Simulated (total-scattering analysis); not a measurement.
# G(r) of liquid ethanol

756 atoms of liquid ethanol at 340 K were simulated by classical molecular dynamics, MMFF94 bonds, angles, torsions, charges and radii (Halgren, J. Comput. Chem. 17, 490 (1996)) in harmonic and 12-6 forms. The density is 0.79 g/cm³, the mean pressure 0.1 GPa at fixed volume. All curves are averages over 8.4 ps.

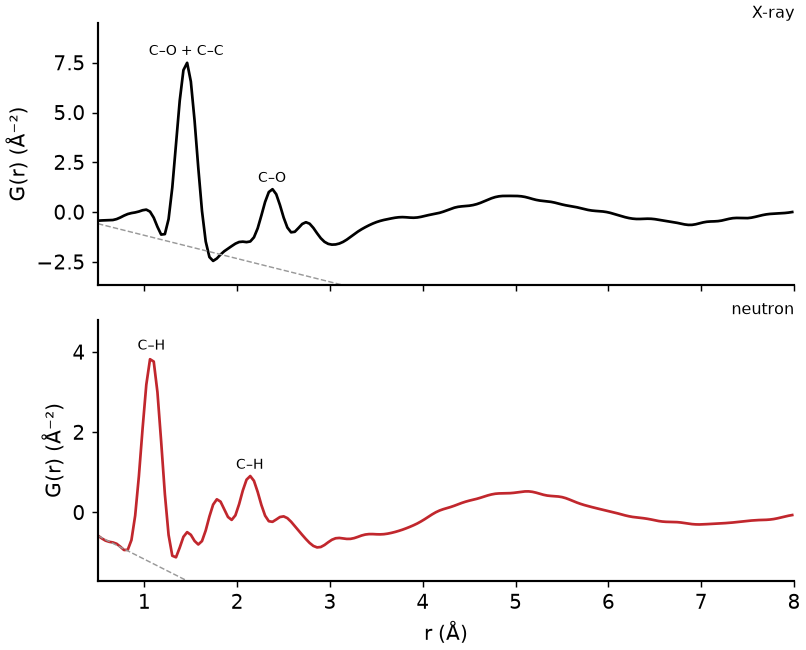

In the X-ray curve the peak at 1.45 Å comes mainly from C–O and C–C pairs together and that at 2.37 Å from C–O pairs. In the neutron curve the peak at 1.08 Å comes mainly from C–H pairs and that at 2.14 Å from C–H pairs. X-rays bring out C–O (28 % of their weight at Q = 0, 4 % for neutrons), neutrons H–H (46 % against 5 %). Hydrogen is taken as deuterium. At small r no two atoms meet, and G(r) follows −4πρ₀r (dashed) with ρ₀ = 0.0929 atoms per Å³. Measured curves are checked by that slope. The curves include the broadening of a measurement up to Q = 25 Å⁻¹ with a Lorch window.

Measured cost: 2.4 min on 1 thread of Arm Neoverse V1, shared host (LAMMPS, dynamics of 48300 steps in all, H6C2O, 756 atoms).

[The MMFF94 radii named for the starting cell were scaled by 0.96; in molecules described by MMFF94, hydrogen bound to N, O or S took a small fixed 12-6 site in their place.]
